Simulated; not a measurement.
**Single-point calculation, with input and output: NbN**

- system: NbN (Fm-3m, 2 atoms in the cell)
- method: DFT LDA, scalar-relativistic, plane waves, PAW, spin-polarised

The structure derives from an entry of the Crystallography Open Database.

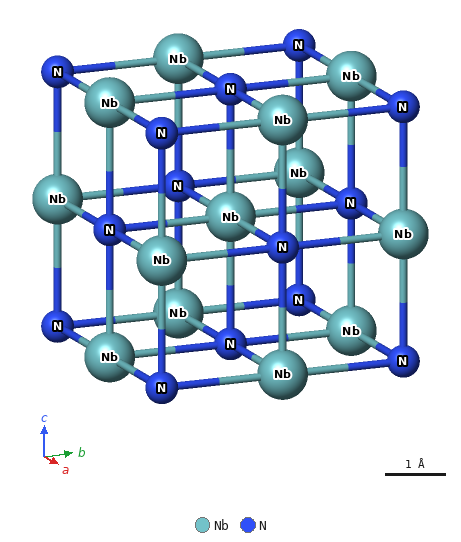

Figure 1. The structure (ball-and-stick view of the cell 4 times as large as that of the calculation, set on its symmetry axes, seen slightly off an axis). An atom can appear more than once, as a periodic image.

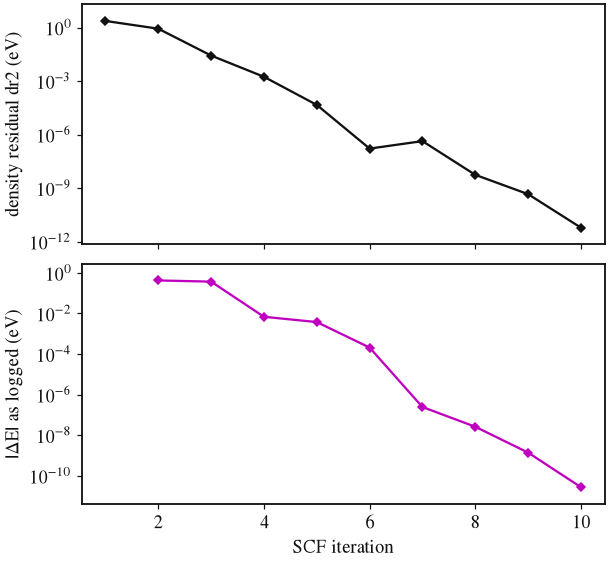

Figure 2. Convergence of the self-consistent field: density residual dr2 and size of the energy change against the SCF iteration. The residual comes down, with one marked jump up, by a factor of about 2.5, at step 7.

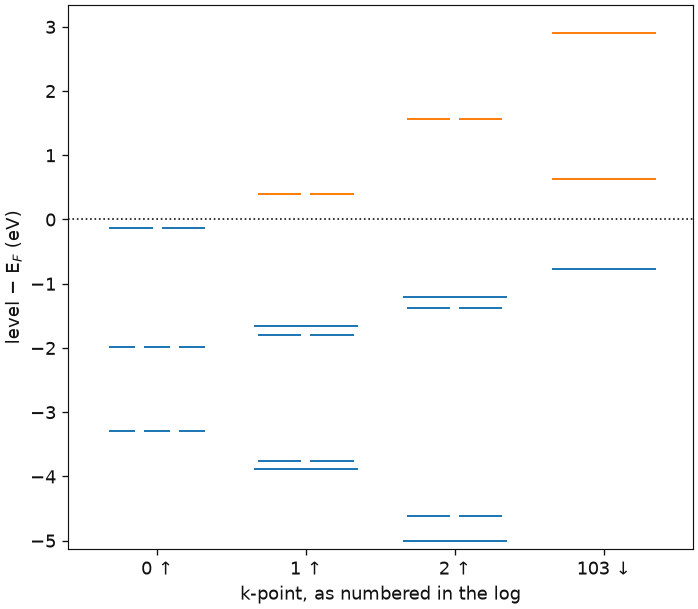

Figure 3. Kohn–Sham levels near the Fermi level (dotted) at the few k-points that the log prints; levels within 0.02 eV of each other stand side by side. The system is metallic on the full mesh.

The input that produced these results follows, with the program's output.

### Input file
```yaml
crystal:
  lattice:
    - [0.0, 2.1945007279, 2.1945007279]
    - [2.1945007279, 0.0, 2.1945007279]
    - [2.1945007279, 2.1945007279, 0.0]
  atoms:
    - { symbol: Nb, position: [0.5, 0.5, 0.5], spin: 2.0 }
    - { symbol: "N", position: [0.0, 0.0, 0.0] }
basis:
  ecutwfc: 420
  ecutrho_ratio: 4
kpoints:
  mp_grid: { grid: [14, 14, 14] }
hamiltonian:
  xc: lda
scf:
  occupations: { method: gaussian, width: 0.05 }
output:
  forces: true
  stress: true
  eigenvalues: true
  populations: true
magnetization:
  spin_polarized: true
```

Launched with:
```bash
dft run input.yaml --threads 4 --pin off --max-ram 9216MiB --backend cpu --events-out ev --progress --plain --runs-dir out
```

### What the program printed
```
Engine: dft, x86_64-unknown-linux-gnu
Pseudopotentials: kind: paw
Pseudopotential: Nb, paw, valence charge 13, recommended cutoff 420 eV (normal), Nb.paw
Pseudopotential: N, paw, valence charge 5, recommended cutoff 420 eV (normal), N.paw
Functional definition: SPW92
  exchange = slater_x
  correlation = pw_c
Crystal: 2 atoms, lattice volume = 21.137 Å³
Basis set: ecut = 420 eV, 411 PW (Γ)
Bands: 14, of which v1, the nominal top of the filled ones, is band 9 counted from 1 (8 counted from 0)
Symmetry: 48 space group operations
Space group: Fm-3m (ITA 225), of the structure as read, at distance tolerance 2.8e-5 Å
Magnetic group: BNS 225.116 (UNI 1618), of the structure as read, at distance tolerance 2.8e-5 Å
k-points: 104 of 2744
Non-local potential: Nb, projectors of the file, l = 0: 3, l = 1: 2, l = 2: 2, l = 3: 1
Non-local potential: N, projectors of the file, l = 0: 2, l = 1: 2, l = 2: 1
PAW form: soft (Blöchl's): semilocal exchange-correlation on the pseudo side does not see the compensation charge
PAW frozen core: Nb, regenerated for the run's functional, and the local potential with it (the file was generated under x = pbe(κ = 0.804, μ = 0.2195149727645171), c = pbe(β = 0.06672455060314922))
PAW frozen core: N, regenerated for the run's functional, and the local potential with it (the file was generated under x = pbe(κ = 0.804, μ = 0.2195149727645171), c = pbe(β = 0.06672455060314922))
PAW one-centre angular grid: Nb, 590 points (default); XC on 64 Gauss nodes
PAW one-centre angular grid: N, 110 points (default); XC on 64 Gauss nodes
Initial density: superposition of atomic densities (chi_scale 0.1, normalization cell, long waves kept (reshape's long-wave potential 0.00 eV rms))
Starting moments: Σ|m| = 2 μB on 1 of 2 sites
Initial wavefunctions: pseudopotential atomic-orbital guess
Functional: x = slater, c = lda
SCF iter   1: F=—  HF=-4819.699122 eV  |F-HF|=—  |Δ(HF+E_count)|=         —  Δρ=8.78e-2 (↑8.78e-2 ↓5.37e-2)  dr2=2.33e0  dr2_m=6.25e-1  M=0.151 μB ∫|m|=0.170 μB  β_m=0.30  ethr=3.10e-3  ⟨swp⟩=5.1  Hψ=14247  notcnv=0
Mixer restart at iter 1: flushing history
preconditioner: auto → none  [metal: Δε(μ)=0.018 eV  Ē_g=20.489 eV  σ=0.050 eV  W_gap=0.19  n_scr=8 (ndim 8)  ℏωp=32.3 eV  f_vac=0.000  D(μ)=0.85/eV (n_scr^D=8)  sad-step TF]
SCF iter   2: F=—  HF=-4819.274250 eV  |F-HF|=—  |Δ(HF+E_count)|=   4.25e-1  Δρ=6.01e-2 (↑6.01e-2 ↓3.64e-2)  dr2=8.57e-1  dr2_m=3.18e-1  M=0.120 μB ∫|m|=0.135 μB  β_m=0.56  ethr=3.10e-3  ⟨swp⟩=2.0  Hψ=5437  notcnv=0  defer=190
SCF iter   3: F=—  HF=-4818.902846 eV  |F-HF|=—  |Δ(HF+E_count)|=   3.71e-1  Δρ=1.14e-2 (↑1.14e-2 ↓8.16e-3)  dr2=2.67e-2  dr2_m=1.20e-2  M=0.036 μB ∫|m|=0.041 μB  β_m=0.60  ethr=3.10e-3  ⟨swp⟩=2.5  Hψ=4909  notcnv=0  defer=190
SCF iter   4: F=—  HF=-4818.895981 eV  |F-HF|=—  |Δ(HF+E_count)|=   6.86e-3  Δρ=2.10e-3 (↑1.45e-3 ↓2.10e-3)  dr2=1.73e-3  dr2_m=1.58e-4  M=0.006 μB ∫|m|=0.009 μB  β_m=0.67  ethr=1.48e-4  ⟨swp⟩=2.0  Hψ=5108  notcnv=0  defer=190
SCF iter   5: F=—  HF=-4818.899746 eV  |F-HF|=—  |Δ(HF+E_count)|=   3.77e-3  Δρ=5.31e-4 (↑2.88e-4 ↓5.31e-4)  dr2=4.59e-5  dr2_m=2.24e-5  M=0.002 μB ∫|m|=0.003 μB  β_m=0.83  ethr=9.62e-6  ⟨swp⟩=2.1  Hψ=4157  notcnv=0  defer=189
SCF iter   6: F=—  HF=-4818.899954 eV  |F-HF|=—  |Δ(HF+E_count)|=   2.08e-4  Δρ=6.65e-5 (↑6.65e-5 ↓6.44e-5)  dr2=1.64e-7  dr2_m=7.33e-7  M=0.000 μB ∫|m|=0.001 μB  β_m=0.92  ethr=2.55e-7  ⟨swp⟩=2.1  Hψ=4206  notcnv=0  defer=189
SCF iter   7: F=—  HF=-4818.899954 eV  |F-HF|=—  |Δ(HF+E_count)|=   2.44e-7  Δρ=2.44e-5 (↑2.44e-5 ↓1.61e-5)  dr2=4.30e-7  dr2_m=3.69e-9  M=-0.000 μB ∫|m|=0.000 μB  β_m=0.82  ethr=9.12e-10  ⟨swp⟩=2.0  Hψ=4812  notcnv=0  defer=189
SCF iter   8: F=—  HF=-4818.899954 eV  |F-HF|=—  |Δ(HF+E_count)|=   2.60e-8  Δρ=4.55e-6 (↑1.99e-6 ↓4.55e-6)  dr2=5.55e-9  dr2_m=1.32e-9  M=-0.000 μB ∫|m|=0.000 μB  β_m=0.86  ethr=9.12e-10  ⟨swp⟩=2.0  Hψ=4454  notcnv=0  defer=189
SCF iter   9: F=—  HF=-4818.899954 eV  |F-HF|=—  |Δ(HF+E_count)|=   1.38e-9  Δρ=1.06e-6 (↑1.06e-6 ↓6.27e-7)  dr2=4.60e-10  dr2_m=6.18e-11  M=-0.000 μB ∫|m|=0.000 μB  β_m=0.93  ethr=3.08e-11  ⟨swp⟩=2.4  Hψ=4288  notcnv=0  defer=189
SCF iter  10: F=-4818.899954 eV  HF=-4818.899954 eV  |F-HF|=5.46e-12  |Δ(HF+E_count)|=  2.73e-11  Δρ=1.74e-7 (↑8.07e-8 ↓1.74e-7)  dr2=6.08e-12  dr2_m=2.27e-12  M=-0.000 μB ∫|m|=0.000 μB  ethr=2.55e-12  ⟨swp⟩=4.9  Hψ=10347  notcnv=0
SCF 1 converged in 10 iterations: F = -4818.899954 eV  dr2 = 6.08e-12
  greatest PAW one-centre occupation: 0.997 electrons in one spin orbital (limit 2), on the Nb atom at site 0 (counted from 0), in its partial waves of l = 0
WARN: the starting moments were not kept: the SCF closed with an absolute magnetisation of 1.0e-6 μB, where they sum to 2 μB in size (1 site). That is at most 0.1 of that sum. Measured as dr2_m measures the in/out step, that magnetisation stands 4.2e-13 eV from none, at or under the dr2_threshold of 1.0e-7 eV: it is no larger than a step whose dr2_m would equal this threshold. The system may hold no moment; this SCF shows only that its start led to no more than that. To try another start: raise the starting moments (crystal.atoms[].spin, magnetization.per_species, magnetization.initial_magnetization, or on a non-collinear deck that types none of these the spinor_matrix: blocks that start its atoms; where the total moment is fixed, keep their sum and leave initial_magnetization as it is; typed ones take the place of any that the run laid by itself, positive ones on a crystal's lanthanoids without a Hubbard term where scf.initial_density.shell_occupations: [] is typed) or, if the notice of its spin-set hold's release reads "site moments contracting" or "site moments show no strong build", lengthen the hold (scf.mixing.spin_hold: { on: { confirm: 4 } }). Each may lead to a state that holds a moment. A second SCF, from the converged charge density, with the starting moments and any scf.initial_density.shell_occupations laid on it anew, would have followed, and was not run: the deck does not ask for one (magnetization.retry_lost_moments is false, the default). To let it run, set magnetization.retry_lost_moments: true and run the deck again, where that key's refused combinations let it; where memory then withholds it, that run's warning says so.
SCF converged after 10 iterations
Magnetization: -0.0000 μB (9.0000 up, 9.0000 down)
Absolute magnetization: 0.0000 μB (∫|ρ↑−ρ↓|, with the PAW one-centre terms)
Spin contamination: 0.0000 ħ² per cell (⟨S²⟩ above its minimum at these occupations)
Per-site moments (μB) at R_I (Å): [(-3.4298377479782875e-7, 0.9052315502587499), (-4.797664327186656e-7, 0.9052315502587499)]
Free energy (F): -4818.899954 eV
Harris-Foulkes:  -4818.899954 eV  (|F-HF|=5.46e-12)
Internal energy: -4818.898226 eV  (E = F + TS)
E sigma→0 (E₀):  -4818.899090 eV
Entropy (-TS):   -0.001729 eV (-0.864 meV/atom)
Fermi energy:    20.315059 eV
--- Per-component energies (eV) ---
  E_band       = -12.938488
  E_kinetic    = 528.749255
  E_local      = -725.822651  (includes V_loc(G=0)·N_el)
  E_nonlocal   = 169.626143
  E_hartree    = 217.729967
  E_xc         = -235.557575
  E_vxc        = -290.823651  (∫ρ·V_xc dr)
  E_paw        = -3082.641368  (= ΣΔE_a)
  E_vpaw       = -130.127596  (= ΣTr[D̂ρ^β])
  E_aug_tail   = 0.000095  (compensation charges beyond the density's cutoff)
  E_ewald      = -1691.487830
  E_core_change = 0.505738  (= ΣΔE_core)
  E_smearing   = -0.001729  (= −TS)
  E_closure    = 0.000000  (closes the sum)
  Σ components = -4818.899954   (vs F -4818.899954, Δ=0.00e0)
--- Forces (eV/Å), atoms counted from 1 ---
  atom   1  Nb     0.00000000    -0.00000000     0.00000000
  atom   2  N     -0.00000000     0.00000000     0.00000000
  max |Σ_I F_I| component: 4.32e-29 eV/Å
--- Stress (GPa, compression-positive) ---
       -7.619453       0.000000      -0.000000
       -0.000000      -7.619453       0.000000
        0.000000       0.000000      -7.619453
  P = ⅓ Tr σ = -7.6195 GPa (-76.195 kbar)
--- Band table (eV; the first three rows and the last of 208) ---
  k-point 0 ↑: bands = ["-35.8605", "-11.5741", "-11.5741", "-11.5741", "2.9268", "17.0223", "17.0223", "17.0223", "18.3289", "18.3289", "18.3289", "20.1849", "20.1849", "23.7078"]
  k-point 1 ↑: bands = ["-35.8537", "-11.6325", "-11.5788", "-11.5788", "3.0417", "16.4247", "16.5550", "16.5550", "18.5187", "18.5187", "18.6521", "20.7112", "20.7112", "24.0037"]
  k-point 2 ↑: bands = ["-35.8344", "-11.7930", "-11.5920", "-11.5920", "3.3670", "15.3137", "15.7027", "15.7027", "18.9303", "18.9303", "19.1043", "21.8777", "21.8777", "24.7472"]
  k-point 103 ↓: bands = ["-35.6741", "-12.2615", "-12.1398", "-11.9619", "4.2729", "13.7538", "14.3603", "14.3620", "19.5427", "20.9444", "23.2126", "23.8318", "24.9192", "31.5877"]
--- Löwdin populations: 2 sites ---
  site symbol       q [e]    m [muB]
     0     Nb     12.3265    -0.0000
     1      N      5.6065    -0.0000
  spilling = 0.003718 (of n_electrons = 18.000000)
```

### File populations.tsv
```
# site	symbol	l	j	q_up	q_dn
# orbitals = lowdin
# n_electrons = 18.000000
# spilling = 0.003718
0	Nb	0_4S	-	0.952702	0.952702
0	Nb	0_5S	-	0.226064	0.226064
0	Nb	1_4P	-	2.990803	2.990803
0	Nb	2_4D	-	1.993703	1.993703
1	N	0_2S	-	0.723258	0.723258
1	N	1_2P	-	2.080008	2.080009
```

### Summary

```tsv
quantity	value
outcome	converged
space group (tolerance 0.01 Å)	Fm-3m (225)
electrons treated	18
free energy	−4818.9000 eV
Fermi energy	20.315 eV
gap on the k-point mesh	none (metallic)
net moment of the cell	0.00 μB
integrated absolute moment	0.00 μB
pressure	−7.62 GPa
largest force (length of the vector)	under 0.001 eV/Å
hardware	4 threads of Intel Xeon (Granite Rapids), 32 GiB of memory available, shared host
wall time	1.1 s (CPU time 3.2 s)
peak memory	0.39 GiB
```

### Notes

The program warns: some starting moments were not kept. The cell is under a tension of 7.6 GPa at this level, so it is not at its equilibrium volume.
